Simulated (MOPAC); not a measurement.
# C6H12S (thiepane) at MNDO

Aim: the adiabatic ionisation energy of C6H12S (thiepane) at MNDO, from 2 runs. 

The calculation is run with MOPAC 23.2.5.

4 further runs of the same task are left out: 4 set aside as unsound or not needed.

**Measured values to compare with.**

CRC Handbook of Chemistry and Physics quotes, for the gas at 298.15 K: heat of formation -15.7 kcal/mol.

How close the calculation comes is told below.

## Step 1: The structure to begin with

C6H12S has 19 atoms, charge 0, and is taken as a singlet. SMILES: `C1CCCSCC1`. All atoms were displaced at random from a relaxed shape. The run starts from this shape.

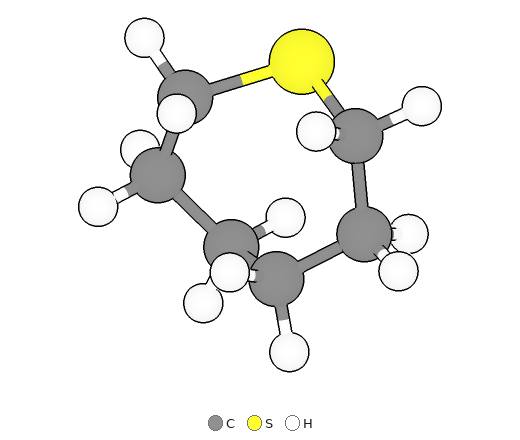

The structure, seen from a chosen angle (carbon grey, sulfur yellow, hydrogen white).

## Step 2: A structure relaxation at MNDO

Contents of job.mop:

```
charge=0 ef cycles=300 gnorm=0.02 precise disp mullik mndo threads=1 aux(precision=6)


C      0.065738    -0.103738    -1.335828
C     -0.731586    -1.137765    -0.509809
C     -0.007738    -1.645216     0.744132
C      0.590867    -0.549436     1.601969
S     -0.429448     0.953103     1.718980
C      0.203563     1.858430     0.280215
C     -0.291562     1.326410    -1.070785
H      1.109912    -0.271453    -1.199621
H     -0.137703    -0.307809    -2.400577
H     -0.999950    -1.974431    -1.118787
H     -1.677576    -0.641850    -0.188877
H      0.789526    -2.318729     0.446921
H     -0.726185    -2.214389     1.325182
H      1.566853    -0.224845     1.239113
H      0.719985    -0.893761     2.630982
H     -0.116761     2.894998     0.433614
H      1.293255     1.828258     0.340470
H     -1.388384     1.454679    -1.085677
H      0.124565     1.954122    -1.842320
```

Command:

```console
mopac job.mop
```

job.out:

```text
MOPAC v23.2.5
MNDO CALCULATION RESULTS
[...]
 *  GNORM      - EXIT WHEN GRADIENT NORM DROPS BELOW 0.020
[...]
           Empirical Formula: C6 H12 S  =    19 atoms
      MOLECULAR POINT GROUP   :   C1
[...]
 CYCLE:     1 TIME:   0.008 TIME LEFT:  2.00D  GRAD.:   158.412 HEAT: -13.50302
[...]
 CYCLE:    74 TIME:   0.004 TIME LEFT:  2.00D  GRAD.:     0.011 HEAT: -27.67484
[...]
     SCF FIELD WAS ACHIEVED
[...]
                              SUM =        -27.67484 KCAL/MOL = FINAL HEAT OF FORMATION
          TOTAL ENERGY            =      -1167.54604 EV
          ELECTRONIC ENERGY       =      -5442.25069 EV
          CORE-CORE REPULSION     =       4274.70466 EV
          COSMO AREA              =        152.29 SQUARE ANGSTROMS
          COSMO VOLUME            =        155.57 CUBIC ANGSTROMS
          GRADIENT NORM           =          0.01087          =       0.00249 PER ATOM
          IONIZATION POTENTIAL    =          9.515191 EV
          HOMO LUMO ENERGIES (EV) =         -9.515  1.774
          NO. OF FILLED LEVELS    =         21
          MOLECULAR WEIGHT        =        116.2208         POINT GROUP:  C1
[...]
                             CARTESIAN COORDINATES
   1    C        0.003218322    -0.105716221    -1.404712189
   2    C       -0.689432219    -1.197168691    -0.568635618
   3    C       -0.034131378    -1.620124685     0.758727159
   4    C        0.527359092    -0.539689364     1.695383303
   5    S       -0.271893298     0.995469440     1.717746364
   6    C        0.205049191     1.872930760     0.302985516
   7    C       -0.327635378     1.352623894    -1.038456575
   8    H        1.106553609    -0.256338950    -1.396626973
   9    H       -0.305684179    -0.252970925    -2.467290628
  10    H       -0.753985619    -2.114101786    -1.202498078
  11    H       -1.746148063    -0.902678223    -0.372881699
  12    H        0.796035309    -2.331204006     0.534829735
  13    H       -0.792178213    -2.212295574     1.323734224
[...]
              NET ATOMIC CHARGES AND DIPOLE CONTRIBUTIONS
  ATOM NO.   TYPE          CHARGE      No. of ELECS.   s-Pop       p-Pop
    1          C          -0.011202        4.0112     1.21972     2.79148
    2          C          -0.009637        4.0096     1.21967     2.78997
    3          C          -0.010550        4.0105     1.21975     2.79080
    4          C          -0.085521        4.0855     1.24220     2.84332
    5          S           0.038457        5.9615     1.81886     4.14269
    6          C          -0.086154        4.0862     1.24199     2.84417
    7          C          -0.014488        4.0145     1.21967     2.79482
    8          H           0.005600        0.9944     0.99440
    9          H           0.007263        0.9927     0.99274
   10          H           0.005154        0.9948     0.99485
   11          H           0.013954        0.9860     0.98605
   12          H           0.006261        0.9937     0.99374
[...]
 DIPOLE           X         Y         Z       TOTAL
 POINT-CHG.    -0.292     0.041     0.073     0.304
 HYBRID         1.120    -0.596    -1.269     1.794
 SUM            0.828    -0.555    -1.196     1.557
[...]
 * JOB ENDED NORMALLY *
[...]
```

It took 0.36 s on 1 thread of Arm Neoverse V2, shared host.

Step by step:

| step | energy from the first frame kept (eV) | largest force (eV/Å) |
| --- | --- | --- |
| 0 | 0.0000 | 2.8275 |
| 3 | -0.4031 | 1.1706 |
| 6 | -0.4349 | 1.5990 |
| 9 | -0.5028 | 0.5268 |
| 12 | -0.5383 | 0.5648 |
| 15 | -0.5677 | 0.4994 |
| 18 | -0.6010 | 0.3254 |
| 21 | -0.6069 | 0.1516 |
| 24 | -0.6093 | 0.0610 |
| 27 | -0.6106 | 0.0500 |
| 30 | -0.6115 | 0.0369 |
| 33 | -0.6125 | 0.0329 |
| 36 | -0.6135 | 0.0273 |
| 39 | -0.6141 | 0.0164 |
| 42 | -0.6142 | 0.0143 |
| 45 | -0.6143 | 0.0156 |
| 48 | -0.6145 | 0.0113 |
| 51 | -0.6145 | 0.0035 |
| 54 | -0.6145 | 0.0014 |
| 57 | -0.6145 | 0.0006 |
| 60 | -0.6145 | 0.0009 |
| 63 | -0.6145 | 0.0011 |
| 66 | -0.6145 | 0.0014 |
| 69 | -0.6145 | 0.0010 |
| 72 | -0.6145 | 0.0005 |
| 73 | -0.6145 | 0.0002 |

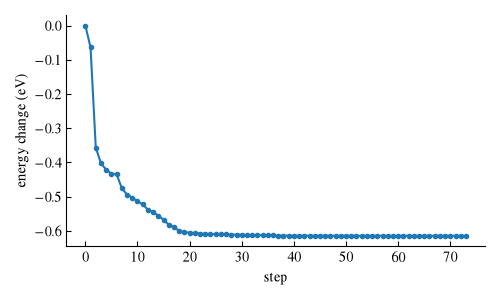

Energy along the run.

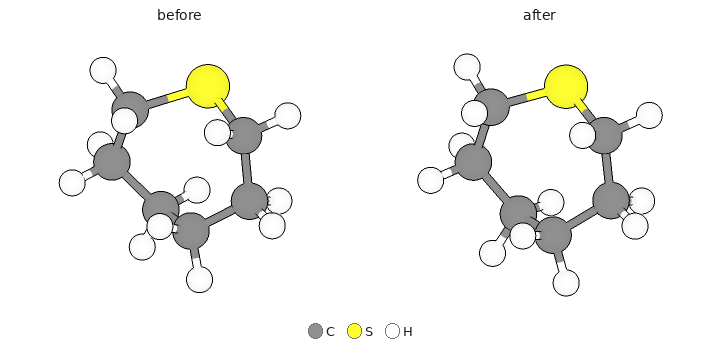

Before and after, at one scale.

After the run. Some bond lengths: C1–C2 1.539 Å, C2–C3 1.540 Å, C3–C4 1.536 Å, C4–S5 1.731 Å, S5–C6 1.732 Å, C1–C7 1.540 Å, C6–C7 1.534 Å, C1–H8 1.114 Å, C1–H9 1.116 Å, C2–H10 1.117 Å, C2–H11 1.114 Å, C3–H12 1.116 Å, C3–H13 1.116 Å, C4–H14 1.113 Å, C4–H15 1.113 Å, C6–H16 1.113 Å. Some angles: C1–C2–C3 118.1°, C2–C1–C7 116.5°, C2–C3–C4 119.2°, C3–C4–S5 117.6°, C4–S5–C6 108.2°, S5–C6–C7 116.5°, C1–C7–C6 117.0°, C1–C2–H10 107.5°, C1–C2–H11 109.6°, C3–C2–H10 106.8°.

## Step 3: The doublet cation: a geometry optimisation at MNDO

Contents of run.mop:

```
GNORM=0.05 CYCLES=300 DISP CHARGE=1 MNDO AUX(PRECISION=6) THREADS=1


C      0.003218 1    -0.105716 1    -1.404712 1
C     -0.689432 1    -1.197169 1    -0.568636 1
C     -0.034131 1    -1.620125 1     0.758727 1
C      0.527359 1    -0.539689 1     1.695383 1
S     -0.271893 1     0.995469 1     1.717746 1
C      0.205049 1     1.872931 1     0.302986 1
C     -0.327635 1     1.352624 1    -1.038457 1
H      1.106554 1    -0.256339 1    -1.396627 1
H     -0.305684 1    -0.252971 1    -2.467291 1
H     -0.753986 1    -2.114102 1    -1.202498 1
H     -1.746148 1    -0.902678 1    -0.372882 1
H      0.796035 1    -2.331204 1     0.534830 1
H     -0.792178 1    -2.212296 1     1.323734 1
H      1.610679 1    -0.394703 1     1.487282 1
H      0.461734 1    -0.908125 1     2.743654 1
H     -0.180908 1     2.903986 1     0.465733 1
H      1.313503 1     1.956199 1     0.263787 1
H     -1.431147 1     1.502528 1    -1.074136 1
H      0.090536 1     2.006633 1    -1.840402 1
```

Command:

```console
mopac run.mop
```

run.out:

```text
MOPAC v23.2.5
MNDO CALCULATION RESULTS
[...]
 *  GNORM      - EXIT WHEN GRADIENT NORM DROPS BELOW 0.050
[...]
           Empirical Formula: C6 H12 S  =    19 atoms
      MOLECULAR POINT GROUP   :   C1
[...]
 CYCLE:     1 TIME:   0.012 TIME LEFT:  2.00D  GRAD.:    19.435 HEAT:  179.7349
[...]
 CYCLE:    66 TIME:   0.004 TIME LEFT:  2.00D  GRAD.:     0.040 HEAT:  179.4253
[...]
     SCF FIELD WAS ACHIEVED
[...]
                              SUM =        179.42531 KCAL/MOL = FINAL HEAT OF FORMATION
          TOTAL ENERGY            =      -1158.56533 EV
          ELECTRONIC ENERGY       =      -5428.55375 EV
          CORE-CORE REPULSION     =       4269.98842 EV
          COSMO AREA              =        152.57 SQUARE ANGSTROMS
          COSMO VOLUME            =        155.94 CUBIC ANGSTROMS
          GRADIENT NORM           =          0.03956          =       0.00908 PER ATOM
          IONIZATION POTENTIAL    =         16.469067 EV
          ALPHA SOMO LUMO (EV)    =        -16.469 -5.269
          BETA  SOMO LUMO (EV)    =        -16.476 -8.426
          NO. OF ALPHA ELECTRONS  =         21
          NO. OF BETA  ELECTRONS  =         20
          MOLECULAR WEIGHT        =        116.2208         POINT GROUP:  C1
[...]
                             CARTESIAN COORDINATES
   1    C        0.011358788    -0.106168299    -1.398565246
   2    C       -0.693070635    -1.194084990    -0.566333750
   3    C       -0.047962222    -1.628679477     0.763171814
   4    C        0.545011071    -0.551402258     1.696301092
   5    S       -0.270132786     0.983315095     1.707139786
   6    C        0.195915704     1.892421566     0.299493085
   7    C       -0.329451998     1.353447960    -1.045157504
   8    H        1.114368583    -0.254362023    -1.380168492
   9    H       -0.289280730    -0.253672002    -2.463028492
  10    H       -0.758504203    -2.110856829    -1.199005788
  11    H       -1.750091111    -0.895986582    -0.374487702
  12    H        0.778971288    -2.346239848     0.551786302
  13    H       -0.812684933    -2.197623545     1.341281073
[...]
              NET ATOMIC CHARGES AND DIPOLE CONTRIBUTIONS
  ATOM NO.   TYPE          CHARGE      No. of ELECS.   s-Pop       p-Pop
    1          C          -0.039599        4.0396     1.22221     2.81739
    2          C          -0.044595        4.0446     1.22343     2.82116
    3          C          -0.017165        4.0172     1.22412     2.79305
    4          C          -0.188325        4.1883     1.26774     2.92058
    5          S           0.723320        5.2767     1.84684     3.42984
    6          C          -0.188141        4.1881     1.26754     2.92061
    7          C          -0.021502        4.0215     1.22405     2.79745
    8          H           0.026908        0.9731     0.97309
    9          H           0.059156        0.9408     0.94084
   10          H           0.060564        0.9394     0.93944
   11          H           0.020860        0.9791     0.97914
   12          H           0.063256        0.9367     0.93674
[...]
 DIPOLE           X         Y         Z       TOTAL
 POINT-CHG.    -0.104     1.945     3.164     3.715
 HYBRID         1.076    -0.250    -0.726     1.322
 SUM            0.971     1.694     2.438     3.124
[...]
                    (S**2)  =    0.756237
[...]
 * JOB ENDED NORMALLY *
[...]
```

It took 0.32 s on 1 thread of Arm Neoverse V2, shared host.

The path in brief:

| step | energy from the first frame kept (eV) | largest force (eV/Å) |
| --- | --- | --- |
| 0 | 0.0000 | 0.4077 |
| 3 | -0.0116 | 0.2017 |
| 6 | -0.0128 | 0.0608 |
| 9 | -0.0130 | 0.0484 |
| 12 | -0.0131 | 0.0580 |
| 15 | -0.0132 | 0.0207 |
| 18 | -0.0132 | 0.0230 |
| 21 | -0.0132 | 0.0068 |
| 24 | -0.0132 | 0.0094 |
| 27 | -0.0133 | 0.0119 |
| 30 | -0.0133 | 0.0119 |
| 33 | -0.0132 | 0.0327 |
| 36 | -0.0134 | 0.0043 |
| 39 | -0.0134 | 0.0048 |
| 42 | -0.0134 | 0.0028 |
| 45 | -0.0134 | 0.0046 |
| 48 | -0.0134 | 0.0019 |
| 51 | -0.0134 | 0.0019 |
| 54 | -0.0134 | 0.0045 |
| 57 | -0.0134 | 0.0086 |
| 60 | -0.0134 | 0.0042 |
| 63 | -0.0134 | 0.0015 |
| 65 | -0.0134 | 0.0007 |

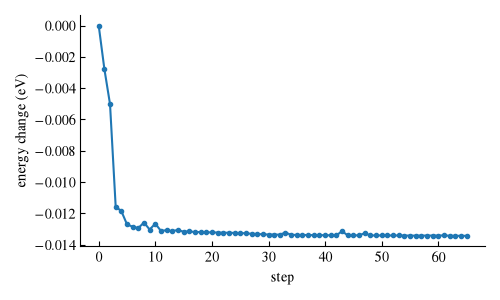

Energy along the run.

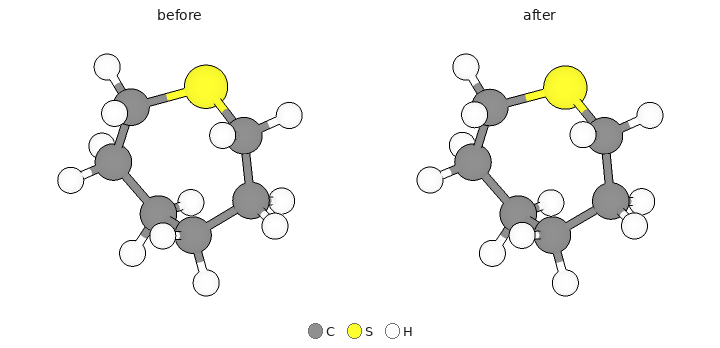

Before and after, at one scale.

After the run. Some bond lengths: C1–C2 1.540 Å, C2–C3 1.540 Å, C3–C4 1.544 Å, C4–S5 1.738 Å, S5–C6 1.739 Å, C1–C7 1.540 Å, C6–C7 1.541 Å, C1–H8 1.113 Å, C1–H9 1.116 Å, C2–H10 1.116 Å, C2–H11 1.115 Å, C3–H12 1.115 Å, C3–H13 1.115 Å, C4–H14 1.113 Å, C4–H15 1.114 Å, C6–H16 1.114 Å. Some angles: C1–C2–C3 118.3°, C2–C1–C7 116.4°, C2–C3–C4 119.1°, C3–C4–S5 116.1°, C4–S5–C6 109.3°, S5–C6–C7 115.6°, C1–C7–C6 117.1°, C1–C2–H10 107.5°, C1–C2–H11 109.7°, C3–C2–H10 106.4°.

## Step 4: Results

Level: MNDO.

```
                                                               quantity           value
                                   run 1, MNDO: total energy at the end    -42.90653 Eh
                                             run 1, MNDO: dipole moment          1.56 D
                                               run 1, MNDO: HOMO energy        -9.52 eV
                                               run 1, MNDO: LUMO energy         1.77 eV
                                             run 1, MNDO: HOMO–LUMO gap        11.29 eV
                                         run 1, MNDO: heat of formation  -27.7 kcal/mol
                                doublet cation: total energy at the end    -42.57649 Eh
                             doublet cation: HOMO energy (over α and β)       -16.47 eV
                             doublet cation: LUMO energy (over α and β)        -8.43 eV
                                      doublet cation: heat of formation  179.4 kcal/mol
                                                   doublet cation: ⟨S²⟩           0.756
adiabatic ionisation energy (to the doublet cation, no zero-point term)        8.981 eV
```

The adiabatic ionisation energy (to the doublet cation, no zero-point term) is 8.98 eV (867 kJ/mol). The optimisation (run 1, MNDO) took 73 steps and changed the energy by -0.615 eV. Mulliken charges (run 1, MNDO) run from -0.17 on C6 to +0.07 on H16. The measured heat of formation at 298 K is -15.7 kcal/mol (CRC Handbook of Chemistry and Physics); the method is off by -11.9 kcal/mol. The optimisation (doublet cation) took 65 steps and changed the energy by -0.013 eV.
